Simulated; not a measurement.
# Phonon dispersion of La₃In

La₃In (space group Pm3̄m, No. 221); a = 4.965 Å. The plot shows phonons computed with PBEsol by linear response on a 3 × 3 × 3 mesh of wavevectors (a plane-wave cutoff of 420 eV and 9 × 9 × 9 k-points), at the computed lattice constants. The density of states is smoothed a little. Dots mark the points of the path between which the lines are smooth curves.

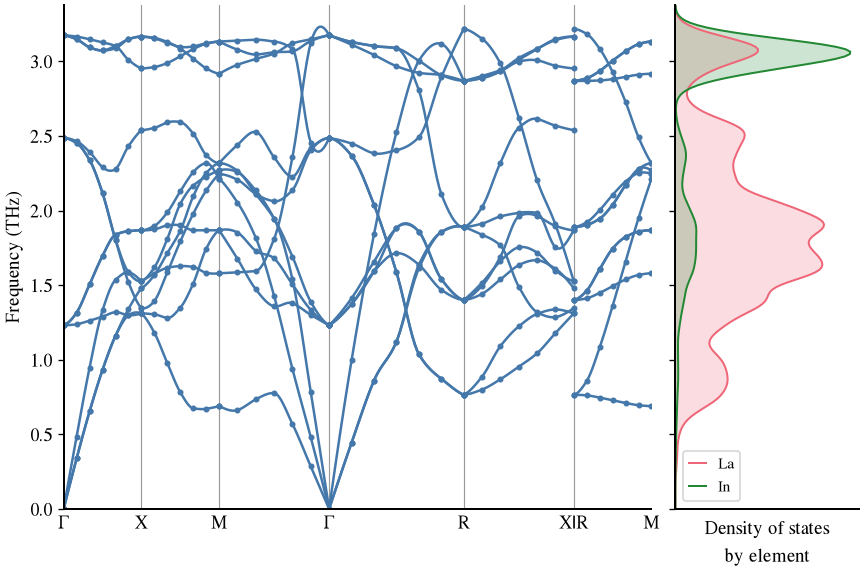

**What do the slopes of the acoustic branches at Γ tell?** The slopes of the acoustic branches next to Γ give speeds of sound towards X of 2.0 km/s for the two transverse waves and 2.9 km/s for the longitudinal one.

**What is the highest frequency on the path, in THz and in meV?** 3.22 THz, which is 13.3 meV.

**How many atoms does the primitive cell hold, judging by the number of branches?** Four: there are 12 branches, three for each atom.

**Which of the acoustic branches coincide along a line from Γ?** Along Γ–R, for example, the two lowest branches coincide: they are the transverse acoustic pair, which reaches 0.76 THz at R.

The run (DFPT phonons and electron-phonon coupling, PBEsol, La3In, 4 atoms, k-mesh 9×9×9, cutoff 420 eV, q-mesh 3×3×3, dense mesh 12×12×12) took 79 s on 1 × NVIDIA GB200 (shared by up to 2 runs) with 16 threads of Arm Neoverse V2, shared host.
